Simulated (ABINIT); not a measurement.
# A GW chain in ABINIT: CdSe (F-43m)

Wanted: ground state, empty states, screening and self-energy for CdSe (F-43m).

Program: ABINIT 10.8.3. Level of theory: LDA and many-body steps on it, plane waves. Results are calculated unless marked as measured.

**What was measured.**

- Gap 1.69 ± 0.02 eV: direct gap from (alpha E)^2 extrapolation; spectroscopic ellipsometry; 300 K; film (fully relaxed MBE film, 304 nm) on GaAs(100) (“Band gap bowing of binary alloys: Experimental results compared to theoretical tight-binding supercell calculations for CdZnSe”, 2010, arxiv:1007.2297).

### Step 1. Starting point

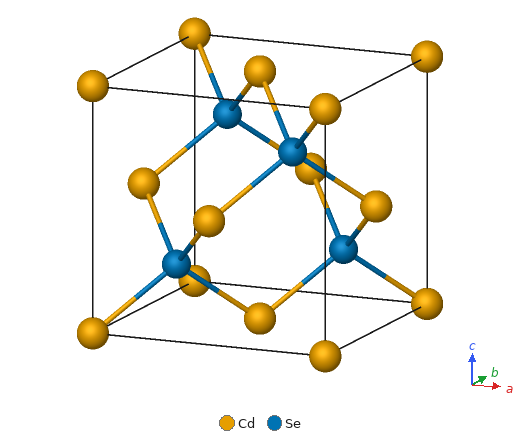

The cell as given, slightly off an axis (cadmium orange, selenium blue). This picture shows the conventional cell, with its axes. Bonds to atoms that aren't drawn are left out. Some periodic images of atoms are drawn too.

The cell and positions are those that the Materials Project relaxed with its own functionals (PBE, PBE+U or r2SCAN), kept fixed.

### Step 2. Ground state

This step: ABINIT 10.8.3; DFT, LDA, plane waves, norm-conserving pseudopotentials.

The ground-state density comes first.

Input file run.abi:

```
acell 3*1.0 Angstrom
rprim 
  -0.000000000000 3.070271198600 3.070271198600
  3.070271198600 -0.000000000000 3.070271198600
  3.070271198600 3.070271198600 -0.000000000000
ntypat 2
znucl 48 34
natom 2
typat 1 2
xred 
  0.000000000000 0.000000000000 0.000000000000
  0.750000000000 0.750000000000 0.750000000000
pp_dirpath "pseudos"
pseudos "Cd.upf, Se.upf"
ecut 48
ngkpt 6 6 6
nshiftk 1
shiftk 0 0 0
kptopt 1
chksymbreak 0
nband 27
occopt 1
tolvrs 1e-10
nstep 60
prtwf 0
indata_prefix "in"
outdata_prefix "out"
tmpdata_prefix "tmp"
```

Command:

```bash
OMP_NUM_THREADS=1 mpirun -n 8 abinit run.abi > log
```

Numbers of over 12 decimals in the logs are rounded to 6 here.

Output:

```text
.Version 10.8.3 of ABINIT. v10.8.2 released Aug 2026.

 Symmetries : space group F-4 3 m (#216); Bravais cF (face-center cubic)
================================================================================
 Values of the parameters that define the memory need of the present run
     intxc =       0    ionmov =       0      iscf =       7    lmnmax =       6
     lnmax =       6     mgfft =      54  mpssoang =       3    mqgrid =    3001
     natom =       2  nloc_mem =       1    nspden =       1   nspinor =       1
    nsppol =       1      nsym =      24    n1xccc =    2501    ntypat =       2
    occopt =       1   xclevel =       1
-    mband =          27        mffmem =           1         mkmem =           2
       mpw =        6233          nfft =      157464          nkpt =          16
================================================================================
  Rough estimation (10% accuracy) of disk space for files :
================================================================================

--------------------------------------------------------------------------------
------------- Echo of variables that govern the present computation ------------
--------------------------------------------------------------------------------
 -outvars: echo values of preprocessed input variables --------
            acell      1.8897261259E+00  1.8897261259E+00  1.8897261259E+00 Bohr

      chksymbreak           0
             ecut      4.80000000E+01 Hartree
-          fftalg         312

              ixc       -1012
              kpt      0.00000000E+00  0.00000000E+00  0.00000000E+00
                       1.66666667E-01  0.00000000E+00  0.00000000E+00
                       3.33333333E-01  0.00000000E+00  0.00000000E+00
                       5.00000000E-01  0.00000000E+00  0.00000000E+00
                       1.66666667E-01  1.66666667E-01  0.00000000E+00
                       3.33333333E-01  1.66666667E-01  0.00000000E+00
                       5.00000000E-01  1.66666667E-01  0.00000000E+00
                      -3.33333333E-01  1.66666667E-01  0.00000000E+00
                      -1.66666667E-01  1.66666667E-01  0.00000000E+00
   [... 5 further rows ...]
                      -3.33333333E-01  3.33333333E-01  1.66666667E-01
                      -3.33333333E-01  5.00000000E-01  1.66666667E-01
         kptrlatt        6    0    0      0    6    0      0    0    6
          kptrlen      4.92313624E+01
P           mkmem           2
            natom           2
            nband          27
            ngfft          54      54      54
             nkpt          16
            nstep          60
             nsym          24
           ntypat           2
              occ      2.000000  2.000000  2.000000  2.000000  2.000000  2.000000
                       2.000000  2.000000  2.000000  2.000000  2.000000  2.000000
                       2.000000  2.000000  2.000000  2.000000  2.000000  2.000000
                       2.000000  2.000000  2.000000  2.000000  0.000000  0.000000
[...]
prtwf           0
            rprim     -0.0000000000E+00  3.0702711986E+00  3.0702711986E+00
[...]
spgroup         216

           tolvrs      1.00000000E-10

             xred      0.0000000000E+00  0.0000000000E+00  0.0000000000E+00
[...]
znucl       48.00000   34.00000

================================================================================

 chkinp: Checking input parameters for consistency.

================================================================================
== DATASET  1 ==================================================================
-   mpi_nproc: 8, omp_nthreads: 1 (-1 if OMP is not activated)

--- !DatasetInfo
iteration_state: {dtset: 1, }
dimensions: {natom: 2, nkpt: 16, mband: 27, nsppol: 1, nspinor: 1, nspden: 1, mpw: 6233, }
cutoff_energies: {ecut:  48.0, pawecutdg:  -1.0, }
electrons: {nelect:   4.40000000E+01, charge:   0.00000000E+00, occopt:   1.00000000E+00, tsmear:   1.00000000E-02, }

 Real(R)+Recip(G) space primitive vectors, cartesian coordinates (Bohr,Bohr^-1):
 R(1)=  0.0000000  5.8019717  5.8019717  G(1)= -0.0861776  0.0861776  0.0861776
 R(2)=  5.8019717  0.0000000  5.8019717  G(2)=  0.0861776 -0.0861776  0.0861776
 R(3)=  5.8019717  5.8019717  0.0000000  G(3)=  0.0861776  0.0861776 -0.0861776
 Unit cell volume ucvol=  3.9062210E+02 bohr^3
 Angles (23,13,12)=  6.00000000E+01  6.00000000E+01  6.00000000E+01 degrees

 getcut: wavevector=  0.0000  0.0000  0.0000  ngfft=  54  54  54
         ecut(hartree)=     48.000   => boxcut(ratio)=   2.11089

--- Pseudopotential description ------------------------------------------------
- Cd Generated using ONCVPSP code by D. R. Hamann
- 48.00000  20.00000  180309                  znucl, zion, pspdat
12 -1012 2 -1 1336                            pspcod,pspxc,lmax,lloc,mmax
     nproj     2     2     2
  pspatm : epsatm=   23.37058476
         --- l  ekb(1:nproj) -->
[...]
pspatm: atomic psp has been read  and splines computed

- Se Generated using ONCVPSP code by D. R. Hamann
- 34.00000  24.00000  180309                  znucl, zion, pspdat
12 -1012 2 -1 1198                            pspcod,pspxc,lmax,lloc,mmax
     nproj     2     2     2
[...]
--------------------------------------------------------------------------------

_setup2: Arith. and geom. avg. npw (full set) are    6205.468    6205.452

================================================================================

--- !BeginCycle
iteration_state: {dtset: 1, }
solver: {iscf: 7, nstep: 60, nline: 4, wfoptalg: 0, }
tolerances: {tolvrs: 1.00E-10, }

     iter   Etot(hartree)      deltaE(h)  residm     vres2
 ETOT  1  -503.18835058950    -5.032E+02 1.729E+01 1.604E+04
 ETOT  2  -513.87700720450    -1.069E+01 6.681E-01 2.255E+04
 ETOT  3  -516.32572184799    -2.449E+00 6.449E-01 4.431E+03
 ETOT  4  -516.61961907921    -2.939E-01 1.120E-01 1.704E+03
 ETOT  5  -516.68807543667    -6.846E-02 4.479E-03 1.064E+03
 ETOT  6  -516.77621382497    -8.814E-02 1.291E-03 2.447E+02
 ETOT  7  -516.79865277340    -2.244E-02 1.142E-03 3.842E+01
 ETOT  8  -516.80300891242    -4.356E-03 1.733E-04 1.173E-01
 ETOT  9  -516.80286854560     1.404E-04 9.191E-05 1.423E+00
 ETOT 10  -516.80302220374    -1.537E-04 1.034E-04 1.005E-04
 ETOT 11  -516.80302233044    -1.267E-07 9.557E-05 1.432E-06
 ETOT 12  -516.80302233084    -3.988E-10 4.778E-05 2.132E-06
 ETOT 13  -516.80302233104    -1.978E-10 5.958E-05 7.675E-07
 ETOT 14  -516.80302233109    -5.809E-11 1.605E-04 1.317E-08
 ETOT 15  -516.80302233109     3.297E-12 4.177E-05 3.647E-10
 ETOT 16  -516.80302233110    -9.436E-12 2.713E-05 3.192E-11

 At SCF step   16       vres2   =  3.19E-11 < tolvrs=  1.00E-10 =>converged.

 Cartesian components of stress tensor (hartree/bohr^3)
  sigma(1 1)=  1.47008634E-04  sigma(3 2)=  0.00000000E+00
  sigma(2 2)=  1.47008634E-04  sigma(3 1)=  0.00000000E+00
  sigma(3 3)=  1.47008634E-04  sigma(2 1)=  0.00000000E+00

--- !ResultsGS
iteration_state: {dtset: 1, }
comment   : Summary of ground state results
lattice_vectors:
- [ -0.0000000,   5.8019717,   5.8019717, ]
- [  5.8019717,  -0.0000000,   5.8019717, ]
- [  5.8019717,   5.8019717,  -0.0000000, ]
lattice_lengths: [   8.20523,    8.20523,    8.20523, ]
lattice_angles: [ 60.000,  60.000,  60.000, ] # degrees, (23, 13, 12)
lattice_volume:   3.9062210E+02
convergence: {deltae: -9.436E-12, res2:  3.192E-11, residm:  2.713E-05, diffor: null, }
etotal    :  -5.16803022E+02
entropy   :   0.00000000E+00
fermie    :   1.44164891E-01
cartesian_stress_tensor: # hartree/bohr^3
- [  1.47008634E-04,   0.00000000E+00,   0.00000000E+00, ]
- [  0.00000000E+00,   1.47008634E-04,   0.00000000E+00, ]
- [  0.00000000E+00,   0.00000000E+00,   1.47008634E-04, ]
pressure_GPa:  -4.3251E+00
xred      :
- [  0.0000E+00,   0.0000E+00,   0.0000E+00, Cd]
- [  7.5000E-01,   7.5000E-01,   7.5000E-01, Se]
cartesian_forces: # hartree/bohr
- [  3.62571414E-31,  -1.45028565E-30,  -3.62571414E-31, ]
- [ -3.62571414E-31,   1.45028565E-30,   3.62571414E-31, ]
force_length_stats: {min:   1.53826023E-30, max:   1.53826023E-30, mean:   1.53826023E-30, }

 Integrated electronic density in atomic spheres:
 ------------------------------------------------
 Atom  Sphere_radius  Integrated_density
    1        2.00000         17.15944506
    2        2.00000         21.23551133
================================================================================

 ----iterations are completed or convergence reached----

 Mean square residual over all n,k,spin=   62.815E-09; max=  27.134E-06
 reduced coordinates (array xred) for    2 atoms
       0.000000000000      0.000000000000      0.000000000000
       0.750000000000      0.750000000000      0.750000000000
 rms dE/dt=  1.0015E-29; max dE/dt=  4.2073E-30; dE/dt below (all hartree)
    1       0.000000000000      0.000000000000     -0.000000000000
    2      -0.000000000000      0.000000000000     -0.000000000000

 cartesian coordinates (angstrom) at end:
    1      0.000000     0.000000     0.000000
    2      4.605407     4.605407     4.605407

 cartesian forces (hartree/bohr) at end:
    1      0.000000    -0.000000    -0.000000
    2     -0.000000     0.000000     0.000000
 frms,max,avg= 8.8811496E-31 1.4502857E-30   0.000E+00  0.000E+00  0.000E+00 h/b

 cartesian forces (eV/Angstrom) at end:
    1      0.000000    -0.000000    -0.000000
    2     -0.000000     0.000000     0.000000
 frms,max,avg= 4.5668707E-29 7.4576687E-29   0.000E+00  0.000E+00  0.000E+00 e/A
 length scales=  1.889726125908  1.889726125908  1.889726125908 bohr
              =  1.000000000000  1.000000000000  1.000000000000 angstroms
 prteigrs : about to open file out_EIG
 Fermi (or HOMO) energy (hartree) =   0.14416   Average Vxc (hartree)=  -0.35539
 Eigenvalues (hartree) for nkpt=  16  k points:
 kpt#   1, nband= 27, wtk=  0.00463, kpt=  0.0000  0.0000  0.0000 (reduced coord)
  -7.42900   -5.22531   -5.22531   -5.22531   -3.58147   -2.15388   -2.15388   -2.15388
  -1.57613   -1.57613   -1.57613   -1.57601   -1.57601   -0.31609   -0.14362   -0.14362
  -0.14362   -0.13077   -0.13077    0.14416    0.14416    0.14416    0.15398    0.35740
   0.35740    0.35740    0.48809
 prteigrs : prtvol=0 or 1, do not print more k-points.

--- !EnergyTerms
iteration_state     : {dtset: 1, }
comment             : Components of total free energy in Hartree
kinetic             :  2.07274024124748E+02
hartree             :  2.11414702447555E+02
xc                  : -5.63801918569914E+01
Ewald energy        : -2.25987138032594E+02
psp_core            :  5.54969520289365E+00
local_psp           : -5.74274650832924E+02
non_local_psp       : -8.43994633837866E+01
total_energy        : -5.16803022331100E+02
total_energy_eV     : -1.40629266537419E+04
band_energy         : -8.35860931595349E+01

 Cartesian components of stress tensor (hartree/bohr^3)
  sigma(1 1)=  1.47008634E-04  sigma(3 2)=  0.00000000E+00
  sigma(2 2)=  1.47008634E-04  sigma(3 1)=  0.00000000E+00
  sigma(3 3)=  1.47008634E-04  sigma(2 1)=  0.00000000E+00

-Cartesian components of stress tensor (GPa)         [Pressure= -4.3251E+00 GPa]
- sigma(1 1)=  4.32514334E+00  sigma(3 2)=  0.00000000E+00
- sigma(2 2)=  4.32514334E+00  sigma(3 1)=  0.00000000E+00
- sigma(3 3)=  4.32514334E+00  sigma(2 1)=  0.00000000E+00

== END DATASET(S) ==============================================================
================================================================================

 -outvars: echo values of variables after computation  --------
           etotal     -5.1680302233E+02
            nband          27
             nkpt          16
          spgroup         216
 [... the other variables as echoed above ...]

 Calculation completed.
```

Wall time 21 s (8 MPI ranks of Arm Neoverse V2, shared host); peak memory 0.76 GiB; 2.8 min of CPU time.

Numbers from this step:

* total energy: -14062.9267 eV
* gap: 0.2672 eV
* k of the valence top: 0, 0, 0
* k of the conduction bottom: 0, 0, 0
* least direct gap: 0.2672 eV
* pressure: -4.325 GPa

The gap is direct, at Γ.

The cutoff was set for levels, not for stress, so the pressure can be off by some GPa.

(Continued in part 2 of 3.)

[Paths, hosts, dates, memory and timing lines, banners, echoed tables and standing remarks are left out of the program output.]

[Logs are printed without paths, hosts, clocks, repeated set-up lines and the standing remarks that a program may print on its own settings, such as how far it seeks lower states.]

[Runs of the session that timed out or met a known fault of the program may be left out.]

[Hosts, paths, dates, database ids (printed as entryN), source tags and the programs' standing remarks are cut or masked in the printed files.]

[G0W0 gaps are taken among the corrected bands and points alone; a level outside them can change the order at an edge.]

[Where the unnamed code stands beside ABINIT at settings called matched, ABINIT's density can come from a denser mesh and the files from another edition; pairs whose starting gaps differed by over 0.03 eV were left out, so agreement reads better than it is.]
